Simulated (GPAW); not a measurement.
## Bands by layer and vacuum level of monolayer T-ZrS2

Wanted: the bands by layer, the work function or ionisation potential, and valence spectra of monolayer T-ZrS2.

Main program and level: GPAW 26.7.0; DFT, PBEsol, PAW datasets of GPAW, plane waves, scalar-relativistic.

## 1. Set-up

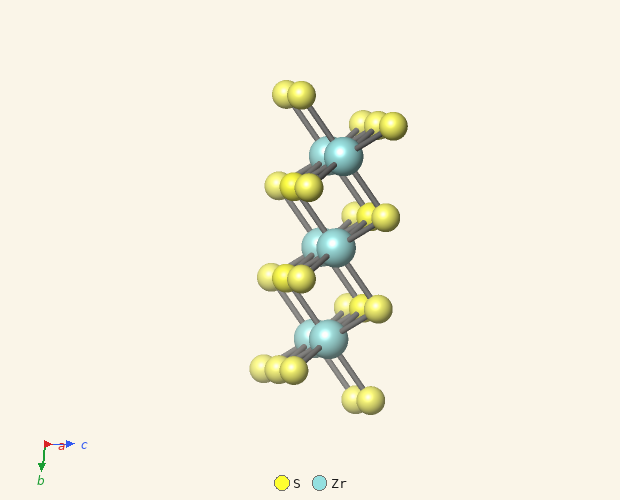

Start, viewed from the side, with the c axis across the page; sulfur yellow, zirconium light teal. 1×2×1 cells are drawn. Some periodic images of atoms are drawn too.

The cell holds 3 atoms: 2 S and 1 Zr. Cell: a = 3.630 Å, b = 3.630 Å, c = 17.916 Å, α = 90.0°, β = 90.0°, γ = 120.0°. It derives from ZrS2. How the cell was made: sheets cut from a layered crystal; 1 sheet. Regions: L1, 1 atom (1 S); L2, 1 atom (1 Zr); L3, 1 atom (1 S). Vacuum lies along c.

As a file:

```xyz
3
Lattice="3.6300 0.0000 0.0000 -1.8150 3.1437 0.0000 0.0000 0.0000 17.9156" Properties=species:S:1:pos:R:3
S     0.0000    2.0958   10.4156
Zr    0.0000    0.0000    8.9578
S     1.8150    1.0479    7.5000
```

## 2. Relaxing the atoms

The cut or typed positions aren't at rest, and spectra shift with geometry, so the relaxation comes first.

Input file run.py:

```python
import json
import numpy as np
from ase import Atoms
from ase.parallel import paropen
from gpaw import GPAW, PW, FermiDirac, Mixer, MixerDif, setup_paths
from ase.constraints import FixAtoms
from ase.optimize import BFGS

setup_paths.insert(0, '.')
atoms = Atoms(['S', 'Zr', 'S'],
              cell=[[3.629999, 0.0, 0.0], [-1.815, 3.143671, 0.0], [0.0, 0.0, 17.91564]],
              scaled_positions=[[0.333333, 0.666667, 0.581371], [0.0, 0.0, 0.5], [0.666667, 0.333333, 0.418629]],
              pbc=(True, True, True))
params = dict(mode=PW(420),
              xc='PBEsol',
              kpts={'size': (6, 6, 1), 'gamma': True},
              occupations=FermiDirac(0.02),
              nbands=-8,
              maxiter=200,
              txt='gs.txt',
              mixer=Mixer(0.05, 8, 80))
atoms.calc = calc = GPAW(**params)
opt = BFGS(atoms, trajectory='relax.traj', logfile='relax.log')
done = opt.run(fmax=0.03, steps=45)
atoms.get_potential_energy()
ef = calc.get_fermi_level()
nk, ns = len(calc.get_ibz_k_points()), calc.get_number_of_spins()
out = dict(free=atoms.get_potential_energy(force_consistent=True), ef=ef, nel=calc.get_number_of_electrons(), cell=atoms.cell[:], frac=atoms.get_scaled_positions(wrap=False),
           eig=[[calc.get_eigenvalues(k, s) for k in range(nk)] for s in range(ns)], forces=atoms.get_forces(apply_constraint=False), done=bool(done))
out['v'] = calc.get_electrostatic_potential().mean(axis=(0, 1))
with paropen('out.json', 'w') as f:
    json.dump(out, f, default=lambda a: a.tolist())
```

Command:

```
gpaw-setup -f PBEsol S > setup.log
gpaw-setup -f PBEsol Zr > setup.log
OMP_NUM_THREADS=1 mpirun -n 4 gpaw python run.py > run.log
```

Numbers of over 12 decimals in the logs are rounded to 6 here.

Log:

```text
__  _  _
 | _ |_)|_||  |
 |__||  | ||/\| - 26.7.0

units:  Angstrom and eV
cores:  4
OpenMP: True

Versions:

Paths:

Git-hashes:

OMP_NUM_THREADS: 1

Environment variables:
  GPAW_CPUPY:          False
  GPAW_DEBUG:          False
  GPAW_MPI_BACKEND:    cgpaw
  GPAW_MPI_OPTIONS:    None
  GPAW_NO_C_EXTENSION: False
  GPAW_NO_GPU_MPI:     False
  GPAW_TRACE:          False
  GPAW_USE_GPUS:       False

Input parameters:
  mode=PW(ecut=420.0),
  kpts=MonkhorstPack(size=(6, 6, 1), gamma=True),
  maxiter=200,
  mixer=Pulay(name='pulay', nmaxold=8, beta=0.05, weight=80, sigma=0.015, g_ss=None),
  nbands=-8,
  occupations=Occupations(name='fermi-dirac', width=0.02, fixmagmom=False),
  xc=XC(name='PBEsol')

Diagonalizing LCAO Hamiltonian
Converting LCAO to pw mode

         S

       Zr
            S

Atoms  # Å, Bohr magnetons
|   | symbol |         x |        y |         z |    initial magnetic moments |
|---|--------|-----------|----------|-----------|-----------------------------|
| 0 |      S | -0.000002 | 2.095782 | 10.415634 | ( 0.0000,  0.0000,  0.0000) |
| 1 |     Zr |  0.000000 | 0.000000 |  8.957820 | ( 0.0000,  0.0000,  0.0000) |
| 2 |      S |  1.815001 | 1.047889 |  7.500006 | ( 0.0000,  0.0000,  0.0000) |

Unit cell  # Å
| periodic |         x |        y |         z |   lengths |     angles |
|----------|-----------|----------|-----------|-----------|------------|
|      yes |  3.629999 | 0.000000 |  0.000000 |  3.629999 |  90.000000 |
|      yes | -1.815000 | 3.143671 |  0.000000 |  3.629999 |  90.000000 |
|      yes |  0.000000 | 0.000000 | 17.915640 | 17.915640 | 120.000010 |

Number of symmetries: 2
Symmetry operations  # r_c * U_cc + t_c -> r_c
|   | kind |            matrix            |
|---|------|------------------------------|
| 0 |  E   |  1, 0, 0,  0, 1, 0,  0, 0, 1 |
| 1 |  i   | -1, 0, 0,  0,-1, 0,  0, 0,-1 |

BZ-sampling:
  Number of BZ points: 36
  Number of IBZ points: 20

  Monkhorst-Pack size: [6, 6, 1]
  Monkhorst-Pack shift: [0.083333, 0.083333, 0.0]

K-points  # in reciprocal-cell coordinates
|     |                                coordinates |     weight |
|-----|--------------------------------------------|------------|
|   0 | (  0.00000000,   0.00000000,   0.00000000) | 0.02777778 |
|   1 | (  0.00000000,   0.16666667,   0.00000000) | 0.05555556 |
|   2 | (  0.00000000,   0.33333333,   0.00000000) | 0.05555556 |
|   3 | (  0.00000000,   0.50000000,   0.00000000) | 0.02777778 |
|   4 | (  0.16666667,  -0.33333333,   0.00000000) | 0.05555556 |
|   5 | (  0.16666667,  -0.16666667,   0.00000000) | 0.05555556 |
|   6 | (  0.16666667,   0.00000000,   0.00000000) | 0.05555556 |
|   7 | (  0.16666667,   0.16666667,   0.00000000) | 0.05555556 |
|   8 | (  0.16666667,   0.33333333,   0.00000000) | 0.05555556 |
|   9 | (  0.16666667,   0.50000000,   0.00000000) | 0.05555556 |
| ... |                                            |            |
|  19 | (  0.50000000,   0.50000000,   0.00000000) | 0.02777778 |

Plane wave coefficients: 4062
Cutoff: 420.0 eV

Spin-components: 1 (collinear spins)
Bands:           20
Projectors:      16
Spin-degeneracy: 2
Datatype:        complex128

  Storage: CPU
  Wave functions: 25_107_200 bytes (6_276_800 per core)
  Projectors: 28_873_280 bytes (7_218_320 per core)

Parallelization:
  kpt:    4
  domain: 1
  band:   1

Density:
  Valence electrons: 24.0
  Components: 1
  Grid points: [18 18 90]
  Charge: 0.0  # |e|

Potential:
  Grid points: [18 18 90]

species:
  S:
    name:    Sulfur
    Z:       16.0
    valence: 6
    core:    10
    charge:  0.0  # [|e|]
    compensation charges:
      type: gauss
      rc: 0.24  # [Å]
      lmax: 2
    cutoffs:
      filter: 1.77  # [Å]
      core: 1.66  # [Å]
    projectors
    | kind |    occ | energy [eV] | rcut [Å] |
    |------|--------|-------------|----------|
    |   3s |  2.000 |     -17.192 |    0.974 |
    |   3p |  4.000 |      -6.978 |    0.979 |
    |    s |        |      10.020 |    0.974 |
    |    p |        |      20.234 |    0.979 |
    |    d |        |       0.000 |    0.900 |

    Using partial waves for S as LCAO basis

  Zr:
    name:    Zirconium
    Z:       40.0
    valence: 12
    core:    28
    charge:  0.0  # [|e|]
    compensation charges:
      type: gauss
      rc: 0.40  # [Å]
      lmax: 2
    cutoffs:
      filter: 2.39  # [Å]
      core: 1.59  # [Å]
    projectors
    | kind |    occ | energy [eV] | rcut [Å] |
    |------|--------|-------------|----------|
    |   4s |  2.000 |     -54.429 |    1.323 |
    |   5s |  2.000 |      -4.463 |    1.323 |
    |   4p |  6.000 |     -32.434 |    1.334 |
    |   5p |  0.000 |      -1.454 |    1.334 |
    |   4d |  2.000 |      -3.613 |    1.244 |
    |    d |        |      23.598 |    1.244 |

    Using partial waves for Zr as LCAO basis

Reference energy: -119518.249540  # eV

eigensolver:
  PPCG
  Converge bands: occupied
  niter=2

density mixing:
  Pulay-Mixer
  Linear mixing parameters: 0.05
  Old densities: 8
  Fourier metric: weight=80, sigma=0.015

occupation numbers:
  Fermi-Dirac:
    width: 0.0200  # eV

poisson solver:
  ecut: 3360.0  # eV

xc functional:
  name: PBEsol with 2 nearest neighbor stencil

Initialization done in: 2.764 s

convergence criteria:
- Maximum [total energy] change in last 3 cyles: 0.0005 eV / valence electron
- Maximum integral of absolute [dens]ity change: 0.0001 electrons / valence electron
- Maximum integral of absolute [eigenst]ate change: 4e-08 eV^2 / valence electron
maximum number of iterations: 200

SCF iterations
|iter     |     time |      energy | eigst |  dens |
|---------|----------|-------------|-------|-------|
|iter:   1|       0s |  -22.001429 | +0.35 |       |
|iter:   2|       1s |  -21.875239 | -1.29 | -1.05 |
|iter:   3|       2s |  -21.364295 | -1.30 | -1.09 |
|iter:   4|       3s |  -21.322678 | -2.25 | -1.39 |
|iter:   5|       4s |  -21.303618 | -2.19 | -1.49 |
|iter:   6|       4s |  -21.328535 | -2.32 | -1.73 |
|iter:   7|       5s |  -21.301898 | -2.49 | -1.86 |
|iter:   8|       6s |  -21.301902 | -3.96 | -2.76 |
|iter:   9|       7s |  -21.301783c| -4.18 | -2.88 |
|iter:  10|       8s |  -21.301762c| -5.38 | -3.26 |
|iter:  11|       8s |  -21.301759c| -5.82 | -3.55 |
|iter:  12|       9s |  -21.301759c| -6.54 | -3.96 |
|iter:  13|      10s |  -21.301759c| -7.50c| -4.49c|

Converged in 13 steps
SCF loop duration: 10.065 s (0.774 s/step)
Energy contributions relative to reference atoms: (reference = -119518.249540)

Energy contributions:
  Kinetic:          18.057111
  Coulomb:         -21.439379
  Zero:              0.274064
[...]
|iter:   5|      14s |  -21.302212c| -5.85 | -3.83 |
|iter:   6|      15s |  -21.302208c| -6.07 | -3.82 |
|iter:   7|      16s |  -21.302207c| -7.23 | -4.08c|
|iter:   8|      16s |  -21.302207c| -7.33 | -4.30c|
|iter:   9|      17s |  -21.302207c| -7.64c| -4.94c|

Converged in 9 steps
SCF loop duration: 6.761 s (0.751 s/step)
Energy contributions relative to reference atoms: (reference = -119518.249540)

Energy contributions:
  Kinetic:          18.220229
  Coulomb:         -21.566422
  Zero:              0.270944
  External:          0.000000
  Xc:              -18.226958
  Entropy:          -0.000000
  Spinorbit:         0.000000
  ----------------------------
  Free energy:     -21.302207
  Extrapolated:    -21.302207

dipole moment: (-6.632338, -11.487549, -0.000077)  # |e|*Ang

Fermi level: -2.062
Eigenvalues  # (at kpt = [0.000, 0.000, 0.000])
| band index |      eig [eV] | occ [0-2] |
|------------|---------------|-----------|
[...]
|        ... |               |           |
[...]
Gap: 0.997 eV
Transition (v -> c):
  (s=0, k=0, n=11, [0.00, 0.00, 0.00]) -> (s=0, k=19, n=12, [0.50, 0.50, 0.00])
Direct/indirect transitions are different
Direct gap: 1.603 eV
Transition at: (s=0, k=0, n=11, [0.00, 0.00, 0.00])

Forces  # eV/Ang
|        x |        y |        z |
|----------|----------|----------|
|  0.00002 |  0.00001 | -0.11264 |  # S    0
|  0.00000 |  0.00000 |  0.00000 |  # Zr   1
| -0.00002 | -0.00001 |  0.11264 |  # S    2

Force computation time: 0.089  # s

         S

       Zr
            S

Atoms  # Å, Bohr magnetons
|   | symbol |         x |        y |         z |    initial magnetic moments |
|---|--------|-----------|----------|-----------|-----------------------------|
| 0 |      S | -0.000001 | 2.095783 | 10.400407 | ( 0.0000,  0.0000,  0.0000) |
| 1 |     Zr |  0.000000 | 0.000000 |  8.957820 | ( 0.0000,  0.0000,  0.0000) |
| 2 |      S |  1.815000 | 1.047888 |  7.515233 | ( 0.0000,  0.0000,  0.0000) |

Unit cell  # Å
| periodic |         x |        y |         z |   lengths |     angles |
|----------|-----------|----------|-----------|-----------|------------|
|      yes |  3.629999 | 0.000000 |  0.000000 |  3.629999 |  90.000000 |
|      yes | -1.815000 | 3.143671 |  0.000000 |  3.629999 |  90.000000 |
|      yes |  0.000000 | 0.000000 | 17.915640 | 17.915640 | 120.000010 |

Initialization done in: 0.262 s

convergence criteria:
- Maximum [total energy] change in last 3 cyles: 0.0005 eV / valence electron
- Maximum integral of absolute [dens]ity change: 0.0001 electrons / valence electron
- Maximum integral of absolute [eigenst]ate change: 4e-08 eV^2 / valence electron
maximum number of iterations: 200

SCF iterations
|iter     |     time |      energy | eigst |  dens |
|---------|----------|-------------|-------|-------|
|iter:   1|      18s |  -21.313482c| -2.52 |       |
|iter:   2|      19s |  -21.311119c| -4.22 | -2.31 |
|iter:   3|      20s |  -21.305268c| -2.85 | -2.39 |
|iter:   4|      20s |  -21.304577c| -4.51 | -2.72 |
|iter:   5|      21s |  -21.303447c| -4.14 | -2.97 |
|iter:   6|      22s |  -21.303194c| -4.41 | -2.96 |
|iter:   7|      23s |  -21.303167c| -5.75 | -3.29 |
|iter:   8|      24s |  -21.303156c| -5.73 | -3.45 |
|iter:   9|      24s |  -21.303156c| -6.80 | -4.07c|
|iter:  10|      25s |  -21.303156c| -7.75c| -4.28c|

Converged in 10 steps
SCF loop duration: 8.043 s (0.804 s/step)
Energy contributions relative to reference atoms: (reference = -119518.249540)

Energy contributions:
  Kinetic:          19.415635
  Coulomb:         -22.521886
  Zero:              0.268255
  External:          0.000000
  Xc:              -18.465160
  Entropy:          -0.000000
  Spinorbit:         0.000000
  ----------------------------
  Free energy:     -21.303156
  Extrapolated:    -21.303156

dipole moment: (-6.631949, -11.486875, -0.000069)  # |e|*Ang

Fermi level: -2.007
Eigenvalues  # (at kpt = [0.000, 0.000, 0.000])
| band index |      eig [eV] | occ [0-2] |
|------------|---------------|-----------|
[...]
|        ... |               |           |
[...]
Gap: 1.039 eV
Transition (v -> c):
  (s=0, k=0, n=11, [0.00, 0.00, 0.00]) -> (s=0, k=19, n=12, [0.50, 0.50, 0.00])
Direct/indirect transitions are different
Direct gap: 1.607 eV
Transition at: (s=0, k=0, n=11, [0.00, 0.00, 0.00])

Forces  # eV/Ang
|        x |        y |        z |
|----------|----------|----------|
|  0.00000 |  0.00000 |  0.04904 |  # S    0
|  0.00000 |  0.00000 |  0.00000 |  # Zr   1
| -0.00000 | -0.00000 | -0.04904 |  # S    2

Force computation time: 0.108  # s

         S

       Zr
            S

Atoms  # Å, Bohr magnetons
|   | symbol |         x |         y |         z |    initial magnetic moments |
|---|--------|-----------|-----------|-----------|-----------------------------|
| 0 |      S | -0.000001 |  2.095783 | 10.404471 | ( 0.0000,  0.0000,  0.0000) |
| 1 |     Zr |  0.000000 | -0.000000 |  8.957820 | ( 0.0000,  0.0000,  0.0000) |
| 2 |      S |  1.815000 |  1.047888 |  7.511169 | ( 0.0000,  0.0000,  0.0000) |

Unit cell  # Å
| periodic |         x |        y |         z |   lengths |     angles |
|----------|-----------|----------|-----------|-----------|------------|
|      yes |  3.629999 | 0.000000 |  0.000000 |  3.629999 |  90.000000 |
|      yes | -1.815000 | 3.143671 |  0.000000 |  3.629999 |  90.000000 |
|      yes |  0.000000 | 0.000000 | 17.915640 | 17.915640 | 120.000010 |

Initialization done in: 0.260 s

convergence criteria:
- Maximum [total energy] change in last 3 cyles: 0.0005 eV / valence electron
- Maximum integral of absolute [dens]ity change: 0.0001 electrons / valence electron
- Maximum integral of absolute [eigenst]ate change: 4e-08 eV^2 / valence electron
maximum number of iterations: 200

SCF iterations
|iter     |     time |      energy | eigst |  dens |
|---------|----------|-------------|-------|-------|
|iter:   1|      26s |  -21.304218c| -3.58 |       |
|iter:   2|      27s |  -21.304012c| -5.29 | -2.84 |
|iter:   3|      28s |  -21.303494c| -3.96 | -2.92 |
|iter:   4|      29s |  -21.303433c| -5.58 | -3.24 |
|iter:   5|      30s |  -21.303329c| -5.17 | -3.49 |
|iter:   6|      31s |  -21.303311c| -5.33 | -3.47 |
|iter:   7|      31s |  -21.303304c| -6.30 | -3.69 |
|iter:   8|      32s |  -21.303303c| -6.59 | -3.99 |
|iter:   9|      33s |  -21.303303c| -7.68c| -4.49c|

Converged in 9 steps
SCF loop duration: 7.530 s (0.837 s/step)
Energy contributions relative to reference atoms: (reference = -119518.249540)

Energy contributions:
  Kinetic:          19.022949
  Coulomb:         -22.204567
  Zero:              0.269234
  External:          0.000000
  Xc:              -18.390920
  Entropy:          -0.000000
  Spinorbit:         0.000000
  ----------------------------
  Free energy:     -21.303303
  Extrapolated:    -21.303303

dipole moment: (-6.632074, -11.487092, 0.000175)  # |e|*Ang

Fermi level: -2.127
Eigenvalues  # (at kpt = [0.000, 0.000, 0.000])
| band index |      eig [eV] | occ [0-2] |
|------------|---------------|-----------|
[...]
|        ... |               |           |
[...]
|         12 |        -1.011 |     0.000 |
|         13 |        -1.011 |     0.000 |
|         14 |        -0.074 |     0.000 |
|         15 |         2.686 |     0.000 |
|         16 |         2.686 |     0.000 |
|         17 |         2.937 |     0.000 |
|         18 |         3.378 |     0.000 |
|         19 |         3.666 |     0.000 |

Gap: 1.026 eV
Transition (v -> c):
  (s=0, k=0, n=11, [0.00, 0.00, 0.00]) -> (s=0, k=19, n=12, [0.50, 0.50, 0.00])
Direct/indirect transitions are different
Direct gap: 1.606 eV
Transition at: (s=0, k=0, n=11, [0.00, 0.00, 0.00])

Forces  # eV/Ang
|        x |        y |        z |
|----------|----------|----------|
|  0.00001 |  0.00000 | -0.00661 |  # S    0
|  0.00000 |  0.00000 |  0.00000 |  # Zr   1
| -0.00001 | -0.00000 |  0.00661 |  # S    2

Force computation time: 0.097  # s
```

Wall time 39 s (4 MPI ranks of Intel Xeon Platinum 8259CL at 2.50GHz (Skylake/Cascade Lake), shared host); 2.6 min of CPU time.

Step by step:

```tsv
step	energy less that of the first step (eV)	largest force (eV/Å)
1	0.0000	0.1280
2	-0.0004	0.1126
3	-0.0014	0.0490
4	-0.0015	0.0066
```

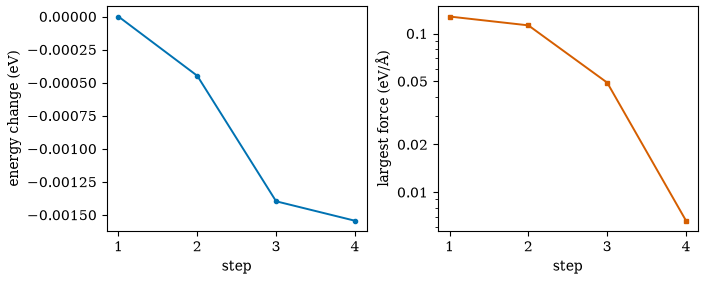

Energy and largest force along the relaxation.

The atoms that moved most (Å):

```tsv
atom	dx	dy	dz	length
S1	0.000	0.000	-0.011	0.011
S3	0.000	0.000	0.011	0.011
```

Final coordinates:

```cif
data_structure
_symmetry_space_group_name_H-M 'P 1'
_symmetry_Int_Tables_number 1
_cell_length_a 3.6300
_cell_length_b 3.6300
_cell_length_c 17.9156
_cell_angle_alpha 90.000
_cell_angle_beta 90.000
_cell_angle_gamma 120.000
_cell_volume 204.44
loop_
_atom_site_label
_atom_site_type_symbol
_atom_site_fract_x
_atom_site_fract_y
_atom_site_fract_z
_atom_site_occupancy
S1 S 0.33333 0.66667 0.58075 1
Zr2 Zr 0.00000 0.00000 0.50000 1
S3 S 0.66667 0.33333 0.41925 1
```

A gap read on the k-mesh alone can miss the band edges.

Numbers from this step:

- free energy: -21.30 eV
- Fermi energy: -2.127 eV
- gap on the k-mesh: 1.026 eV
- ionisation potential, upper face: 6.376 eV
- upper vacuum level less the lowest empty level (Kohn–Sham affinity): 5.349 eV
- ionisation potential, lower face: 6.376 eV

The relaxation ends 0.5 meV an atom lower, with a reported largest force of 0.0066 eV/Å.

(Part 1 of 2 ends here.)

[Logs are printed without paths, hosts, clocks, repeated set-up lines and the standing remarks that a program may print on its own settings, such as how far it seeks lower states.]

[Hosts, paths, dates, database ids (printed as entryN), source tags and the programs' standing remarks are cut or masked in the printed files.]

[Maps of the electrostatic potential energy from the unnamed code leave out the sawtooth potential of an applied field or a dipole correction, so their vacuum need not be flat; work functions include it.]
